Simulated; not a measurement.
# TiSi₂: simulated valence spectra at two photon energies

Zhiqinite (TiSi₂) in the orthorhombic space group Fddd; a = 4.773 Å, b = 8.236 Å and c = 8.523 Å. A PBEsol calculation by the program (a plane-wave cutoff of 420 eV and 10 × 10 × 10 k-points); the density of states was taken on 16 × 16 × 16 k-points. Each shell's density of states is weighted with its atomic cross section and its angular factor (linearly polarised light, analyser at 0°) and broadened (Gaussian of 0.45 eV, Lorentzian of 0.05 eV growing by 0.08 eV per eV of depth).

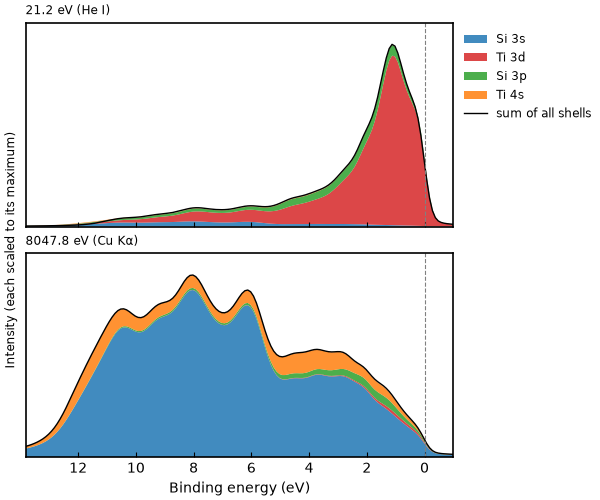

At 21.2 eV the plotted intensity is mainly Ti 3d (80 %) with Si 3p (11 %). At 8047.8 eV the plotted intensity is mostly Si 3s (84 %) with Ti 4s (12 %). The share of Si 3s grows the most on going to the higher photon energy. Between 21.2 and 8047.8 eV the cross section per electron falls by a factor of 3.3 × 10⁷ for Ti 3d and of 18000 for Si 3s.

Kohn–Sham levels stand in for ionisation energies here, which is an approximation.

Cost of the run (SCF, bands and DOS, PBEsol, TiSi2, 6 atoms, k-mesh 10×10×10, cutoff 420 eV, dense mesh 16×16×16): 46 s of wall time on 2 threads of Arm Neoverse V2, shared host.
